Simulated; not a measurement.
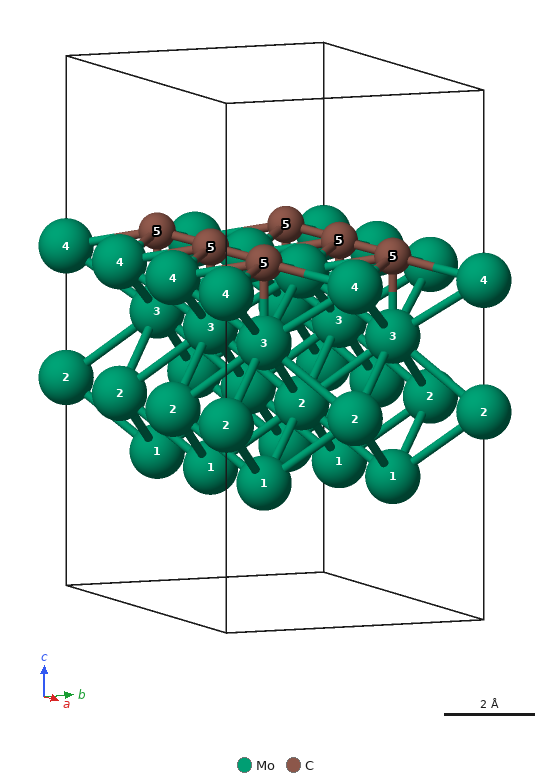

*The structure as given in the input (ball-and-stick view of the 3 × 2 repeat of the cell, with the vacuum cut short, seen slightly off an axis; atoms are numbered from 1 in the order of the input). An atom can appear more than once, as a periodic image.*

## Geometry relaxation of Mo4C (part 1 of 2)

System: Mo4C (slab, 5 atoms in the cell).
Method: DFT PBEsol, scalar-relativistic, plane waves, PAW, PAW set soft_1, no spin polarisation.

The structure derives from an entry of the Crystallography Open Database. The input holds or restrains some coordinates. Forces given for the steps count only the free coordinates. Figures and captions count atoms from 1; the log counts them from 0 in places.

## Input
```yaml
crystal:
  lattice:
    - [3.1294301618, 0.0, 0.0]
    - [0.0, 3.1294301618, 0.0]
    - [0.0, 0.0, 20.043347501]
  atoms:
    - { symbol: Mo, position: [0.5, 0.5, 0.1995674625] }
    - { symbol: Mo, position: [0.0, 0.0, 0.277634017] }
    - { symbol: Mo, position: [0.5, 0.5, 0.3579998479] }
    - { symbol: Mo, position: [0.0, 0.0, 0.4262435454] }
    - { symbol: C, position: [0.5, 0.5, 0.4481959663] }
basis:
  ecutwfc: 420
kpoints:
  mp_grid: { grid: [9, 9, 1] }
hamiltonian:
  xc: pbesol
  pseudopotentials: { kind: paw, paw: { folder: soft_1 } }
scf:
  occupations: { method: gaussian, width: 0.1 }
output:
  forces: true
  eigenvalues: true
relax:
  adjacent_minimum: "off"
  f_tol: 0.025
  max_steps: 16
  constraints: [{ sites: [0, 1, 2, 3] }, { sites: [4], fix: xy }]
efield:
  axis: 3
  dipole_correction: true
  ramp_width: 0.04
```

Command:
```bash
dft run input.yaml --threads 1 --pin off --max-ram 3072MiB --backend cpu --events-out ev --progress --plain --runs-dir out
```

## Log
```
Warning: [file] the record states the generating functional pbe (its physics header spells it `PBE`), which answers neither for hamiltonian.xc's functional nor for the pbesol family's — results may be inconsistent (PPs are generated against a specific XC)
Warning: [file] the record states the generating functional pbe (its physics header spells it `PBE`), which answers neither for hamiltonian.xc's functional nor for the pbesol family's — results may be inconsistent (PPs are generated against a specific XC)
Engine: dft, aarch64-unknown-linux-gnu
Pseudopotentials: kind: paw
Pseudopotential: Mo, paw, valence charge 14, recommended cutoff 420 eV (normal), [file]
Pseudopotential: C, paw, valence charge 4, recommended cutoff 420 eV (normal), [file]
Functional definition: PBEsol
  exchange = pbesol_x
  correlation = pbesol_c
Crystal: 5 atoms, lattice volume = 196.291 Å³
Basis set: ecut = 420 eV, 3867 PW (Γ), exchange–correlation on 48×48×270 points (8 copies of the dense FFT grid, shifted against one another)
Bands: 36, of which v1, the nominal top of the filled ones, is band 30 counted from 1 (29 counted from 0)
Symmetry: 8 space group operations
Space group: P4mm (ITA 99), of the structure as read, at distance tolerance 5.8e-5 Å
k-points: 15 of 81
Non-local potential: Mo, projectors of the file, l = 0: 3, l = 1: 2, l = 2: 2, l = 3: 1
Non-local potential: C, projectors of the file, l = 0: 2, l = 1: 2, l = 2: 1
PAW form: soft (Blöchl's): semilocal exchange-correlation on the pseudo side does not see the compensation charge
PAW frozen core: Mo, regenerated for the run's functional, and the local potential with it (the file was generated under x = pbe(κ = 0.804, μ = 0.2195149727645171), c = pbe(β = 0.06672455060314922))
PAW frozen core: C, regenerated for the run's functional, and the local potential with it (the file was generated under x = pbe(κ = 0.804, μ = 0.2195149727645171), c = pbe(β = 0.06672455060314922))
PAW one-centre angular grid: Mo, 590 points (default); XC on 64 Gauss nodes
PAW one-centre angular grid: C, 110 points (default); XC on 64 Gauss nodes
Initial density: superposition of atomic densities (neutral atoms: chi_scale 0, normalization atom)
Initial wavefunctions: pseudopotential atomic-orbital guess
Functional: x = pbesol(κ = 0.804, μ = 0.12345679012345678), c = pbesol(β = 0.046)
SCF iter   1: F=—  HF=-19838.599011 eV  |F-HF|=—  |Δ(HF+E_count)|=         —  Δρ=9.16e-2  dr2=5.80e1  ethr=3.10e-3  p=0.000 e·Å  D=2.69e-6 V/Å  ΔV_dip=-0.00 eV  dr2_dipole=1.19e1  V_vac-E_F(+/−)=6.31/6.31 eV  ⟨swp⟩=9.4  Hψ=2865  notcnv=0
efield: sawtooth ramp at fractional position 0.8039 (placed from the atoms, in the widest stretch of the axis that holds none; the zero of the levels goes with the place), width 0.0400; the density the first Hamiltonian is built on has a dipole p = 0.000 e·Å; the dipole correction subtracts the counter field D = 2.69e-6 V/Å, which shifts the + side's vacuum level by -0.00 eV against the − side's; the planar-averaged density in the ramp window peaks in size at 2.5e-6 e/Å³
preconditioner: auto → LDOS  [metal: Δε(μ)=0.070 eV  Ē_g=5.713 eV  σ=0.100 eV  W_gap=0.35  n_scr=42 (ndim 8)  ℏωp=14.0 eV  f_vac=0.566  D(μ)=3.98/eV (n_scr^D=12)  β→1.0]
SCF iter   2: F=—  HF=-19834.637616 eV  |F-HF|=—  |Δ(HF+E_count)|=    3.96e0  Δρ=6.98e-2  dr2=3.53e1  ethr=3.10e-3  p=-0.073 e·Å  D=-6.74e-2 V/Å  ΔV_dip=1.35 eV  dr2_dipole=5.01e0  V_vac-E_F(+/−)=4.98/3.62 eV  ⟨swp⟩=4.1  Hψ=1546  notcnv=0  defer=10
SCF iter   3: F=—  HF=-19831.901150 eV  |F-HF|=—  |Δ(HF+E_count)|=    2.74e0  Δρ=1.70e-2  dr2=2.21e0  ethr=3.10e-3  p=-0.021 e·Å  D=-1.97e-2 V/Å  ΔV_dip=0.40 eV  dr2_dipole=1.87e-1  V_vac-E_F(+/−)=5.01/4.62 eV  ⟨swp⟩=3.8  Hψ=1393  notcnv=0  defer=15
SCF iter   4: F=—  HF=-19831.729041 eV  |F-HF|=—  |Δ(HF+E_count)|=   1.72e-1  Δρ=4.48e-3  dr2=8.92e-2  ethr=3.10e-3  p=-0.039 e·Å  D=-3.64e-2 V/Å  ΔV_dip=0.73 eV  dr2_dipole=4.06e-3  V_vac-E_F(+/−)=4.97/4.24 eV  ⟨swp⟩=2.5  Hψ=762  notcnv=0  defer=10
SCF iter   5: F=—  HF=-19831.713236 eV  |F-HF|=—  |Δ(HF+E_count)|=   1.58e-2  Δρ=1.71e-3  dr2=9.73e-3  ethr=1.49e-4  p=-0.037 e·Å  D=-3.39e-2 V/Å  ΔV_dip=0.68 eV  dr2_dipole=1.87e-4  V_vac-E_F(+/−)=4.83/4.15 eV  ⟨swp⟩=3.7  Hψ=1189  notcnv=0  defer=11
SCF iter   6: F=—  HF=-19831.714206 eV  |F-HF|=—  |Δ(HF+E_count)|=   9.70e-4  Δρ=1.12e-3  dr2=6.29e-3  ethr=1.62e-5  p=-0.040 e·Å  D=-3.68e-2 V/Å  ΔV_dip=0.74 eV  dr2_dipole=2.36e-4  V_vac-E_F(+/−)=4.83/4.10 eV  ⟨swp⟩=2.0  Hψ=747  notcnv=0  defer=11
SCF iter   7: F=—  HF=-19831.713921 eV  |F-HF|=—  |Δ(HF+E_count)|=   2.85e-4  Δρ=3.44e-4  dr2=4.52e-4  ethr=1.05e-5  p=-0.040 e·Å  D=-3.65e-2 V/Å  ΔV_dip=0.73 eV  dr2_dipole=1.74e-5  V_vac-E_F(+/−)=4.80/4.07 eV  ⟨swp⟩=2.0  Hψ=718  notcnv=0  defer=11
SCF iter   8: F=—  HF=-19831.714018 eV  |F-HF|=—  |Δ(HF+E_count)|=   9.71e-5  Δρ=1.54e-4  dr2=1.08e-4  ethr=7.53e-7  p=-0.041 e·Å  D=-3.79e-2 V/Å  ΔV_dip=0.76 eV  dr2_dipole=1.93e-5  V_vac-E_F(+/−)=4.80/4.04 eV  ⟨swp⟩=2.9  Hψ=863  notcnv=0  defer=11
SCF iter   9: F=—  HF=-19831.714040 eV  |F-HF|=—  |Δ(HF+E_count)|=   2.23e-5  Δρ=4.26e-5  dr2=1.83e-5  ethr=1.79e-7  p=-0.042 e·Å  D=-3.88e-2 V/Å  ΔV_dip=0.78 eV  dr2_dipole=7.39e-7  V_vac-E_F(+/−)=4.80/4.02 eV  ⟨swp⟩=2.1  Hψ=646  notcnv=0  defer=11
SCF iter  10: F=-19831.714045 eV  HF=-19831.714044 eV  |F-HF|=2.71e-7  |Δ(HF+E_count)|=   3.98e-6  Δρ=1.69e-5  dr2=1.25e-6  ethr=2.60e-8  p=-0.043 e·Å  D=-3.93e-2 V/Å  ΔV_dip=0.79 eV  dr2_dipole=3.23e-7  V_vac-E_F(+/−)=4.80/4.01 eV  ⟨swp⟩=11.5  Hψ=2887  notcnv=0
SCF 1 converged in 10 iterations: F = -19831.714045 eV  dr2 = 1.25e-6
  greatest PAW one-centre occupation: 0.999 electrons in one spin orbital (limit 2), on the Mo atom at site 2 (counted from 0), in its partial waves of l = 0
relax step   1: F+E_penalty+E_count = -19831.71404468 eV  Δ(F+E_penalty+E_count) = +0.000e0 eV  max|allowed force component| = 3.983e0 eV/Å  Δτ_max = 0.0000 Å  (10 SCF iters, dr2 threshold 1.56e-5 eV, accepted)
Initial density: handed on by an earlier stage of this run
Initial wavefunctions: those handed on with the density
iter 1 solved again at ethr=3.04e-4 eV; its pass at ethr=3.10e-3 eV (dr2=1.82e-1 eV) is discarded
SCF iter   1: F=—  HF=-19831.981129 eV  |F-HF|=—  |Δ(HF+E_count)|=         —  Δρ=6.26e-3  dr2=1.76e-1  ethr=3.04e-4  p=-0.043 e·Å  D=-3.93e-2 V/Å  ΔV_dip=0.79 eV  dr2_dipole=1.58e-3  V_vac-E_F(+/−)=4.78/3.99 eV  ⟨swp⟩=1.5  Hψ=1792  notcnv=0  defer=9
efield: sawtooth ramp at fractional position 0.8039 (handed on by an earlier solve), width 0.0400; the density the first Hamiltonian is built on has a dipole p = -0.043 e·Å; the dipole correction subtracts the counter field D = -3.93e-2 V/Å, which shifts the + side's vacuum level by +0.79 eV against the − side's; the planar-averaged density in the ramp window peaks in size at 2.0e-6 e/Å³
preconditioner: auto → LDOS  [insulator: Δε(μ)=0.122 eV  Ē_g=4.602 eV  σ=0.100 eV  W_gap=0.61  n_scr=42 (ndim 8)  ℏωp=14.0 eV  f_vac=0.577  D(μ)=2.91/eV (n_scr^D=10)  ε∞_Penn≈10.3  β→1.0]
SCF iter   2: F=—  HF=-19832.004220 eV  |F-HF|=—  |Δ(HF+E_count)|=   2.31e-2  Δρ=8.10e-3  dr2=5.38e-1  ethr=2.93e-4  p=-0.072 e·Å  D=-6.67e-2 V/Å  ΔV_dip=1.34 eV  dr2_dipole=1.08e-2  V_vac-E_F(+/−)=5.35/4.01 eV  ⟨swp⟩=3.1  Hψ=1154  notcnv=0  defer=9  recentre
SCF iter   3: F=—  HF=-19831.953402 eV  |F-HF|=—  |Δ(HF+E_count)|=   5.08e-2  Δρ=2.28e-3  dr2=3.68e-2  ethr=2.93e-4  p=-0.055 e·Å  D=-5.06e-2 V/Å  ΔV_dip=1.01 eV  dr2_dipole=1.21e-3  V_vac-E_F(+/−)=5.01/3.99 eV  ⟨swp⟩=2.1  Hψ=863  notcnv=0  defer=9
SCF iter   4: F=—  HF=-19831.950072 eV  |F-HF|=—  |Δ(HF+E_count)|=   3.33e-3  Δρ=3.60e-4  dr2=5.83e-4  ethr=6.14e-5  p=-0.059 e·Å  D=-5.48e-2 V/Å  ΔV_dip=1.10 eV  dr2_dipole=9.00e-5  V_vac-E_F(+/−)=5.09/4.00 eV  ⟨swp⟩=1.9  Hψ=754  notcnv=0  defer=9
SCF iter   5: F=—  HF=-19831.950065 eV  |F-HF|=—  |Δ(HF+E_count)|=   7.04e-6  Δρ=1.32e-4  dr2=7.97e-5  ethr=1.67e-7  p=-0.060 e·Å  D=-5.52e-2 V/Å  ΔV_dip=1.11 eV  dr2_dipole=8.41e-7  V_vac-E_F(+/−)=5.10/3.99 eV  ⟨swp⟩=9.7  Hψ=3193  notcnv=0
SCF iter   6: F=-19831.950071 eV  HF=-19831.950070 eV  |F-HF|=1.17e-6  |Δ(HF+E_count)|=   4.55e-6  Δρ=3.88e-5  dr2=3.71e-6  ethr=1.33e-7  p=-0.060 e·Å  D=-5.54e-2 V/Å  ΔV_dip=1.11 eV  dr2_dipole=8.87e-8  V_vac-E_F(+/−)=5.10/3.99 eV  ⟨swp⟩=6.8  Hψ=2129  notcnv=0
SCF 2 converged in 6 iterations: F = -19831.950071 eV  dr2 = 3.71e-6
relax step   2: F+E_penalty+E_count = -19831.95007109 eV  Δ(F+E_penalty+E_count) = -2.360e-1 eV  max|allowed force component| = 1.643e0 eV/Å  Δτ_max = 0.0855 Å  (6 SCF iters, dr2 threshold 1.00e-4 eV, accepted)
SCF iter   1: F=—  HF=-19832.026039 eV  |F-HF|=—  |Δ(HF+E_count)|=         —  Δρ=4.31e-3  dr2=6.57e-2  ethr=1.97e-3  p=-0.060 e·Å  D=-5.54e-2 V/Å  ΔV_dip=1.11 eV  dr2_dipole=2.64e-3  V_vac-E_F(+/−)=5.11/4.00 eV  ⟨swp⟩=3.0  Hψ=1107  notcnv=0  defer=10
efield: sawtooth ramp at fractional position 0.8039 (handed on by an earlier solve), width 0.0400; the density the first Hamiltonian is built on has a dipole p = -0.060 e·Å; the dipole correction subtracts the counter field D = -5.54e-2 V/Å, which shifts the + side's vacuum level by +1.11 eV against the − side's; the planar-averaged density in the ramp window peaks in size at 2.5e-6 e/Å³
preconditioner: auto → LDOS  [metal: Δε(μ)=0.070 eV  Ē_g=4.560 eV  σ=0.100 eV  W_gap=0.37  n_scr=42 (ndim 8)  ℏωp=14.0 eV  f_vac=0.574  D(μ)=3.47/eV (n_scr^D=10)  β→1.0]
SCF iter   2: F=—  HF=-19832.023064 eV  |F-HF|=—  |Δ(HF+E_count)|=   2.98e-3  Δρ=4.04e-3  dr2=8.69e-2  ethr=1.10e-4  p=-0.079 e·Å  D=-7.28e-2 V/Å  ΔV_dip=1.46 eV  dr2_dipole=2.43e-5  V_vac-E_F(+/−)=5.45/3.99 eV  ⟨swp⟩=3.1  Hψ=1110  notcnv=0  defer=11
SCF iter   3: F=—  HF=-19832.013403 eV  |F-HF|=—  |Δ(HF+E_count)|=   9.66e-3  Δρ=1.97e-3  dr2=1.95e-2  ethr=1.10e-4  p=-0.075 e·Å  D=-6.89e-2 V/Å  ΔV_dip=1.38 eV  dr2_dipole=3.38e-5  V_vac-E_F(+/−)=5.36/3.98 eV  ⟨swp⟩=2.0  Hψ=807  notcnv=0  defer=12
SCF iter   4: F=—  HF=-19832.011272 eV  |F-HF|=—  |Δ(HF+E_count)|=   2.13e-3  Δρ=2.32e-4  dr2=2.73e-4  ethr=3.25e-5  p=-0.075 e·Å  D=-6.88e-2 V/Å  ΔV_dip=1.38 eV  dr2_dipole=1.43e-5  V_vac-E_F(+/−)=5.36/3.98 eV  ⟨swp⟩=2.1  Hψ=739  notcnv=0  defer=11
SCF iter   5: F=—  HF=-19832.011119 eV  |F-HF|=—  |Δ(HF+E_count)|=   1.53e-4  Δρ=1.15e-4  dr2=8.88e-5  ethr=4.54e-7  p=-0.075 e·Å  D=-6.90e-2 V/Å  ΔV_dip=1.38 eV  dr2_dipole=4.24e-6  V_vac-E_F(+/−)=5.36/3.98 eV  ⟨swp⟩=3.0  Hψ=1096  notcnv=0  defer=11
SCF iter   6: F=-19832.011102 eV  HF=-19832.011118 eV  |F-HF|=1.61e-5  |Δ(HF+E_count)|=   7.33e-7  Δρ=5.70e-5  dr2=1.76e-5  ethr=1.48e-7  p=-0.075 e·Å  D=-6.92e-2 V/Å  ΔV_dip=1.39 eV  dr2_dipole=2.05e-6  V_vac-E_F(+/−)=5.37/3.98 eV  ⟨swp⟩=9.9  Hψ=2408  notcnv=0
SCF 3 converged in 6 iterations: F = -19832.011102 eV  dr2 = 1.76e-5
relax step   3: F+E_penalty+E_count = -19832.01110175 eV  Δ(F+E_penalty+E_count) = -6.103e-2 eV  max|allowed force component| = 1.642e-1 eV/Å  Δτ_max = 0.0701 Å  (6 SCF iters, dr2 threshold 1.00e-4 eV, accepted)
```

The PBEsol relaxation behind this (5 atoms in its input) took 50 s of wall time on one thread of Arm Neoverse V1, with a peak memory of 0.41 GiB. The host was shared, and the program was a development build.
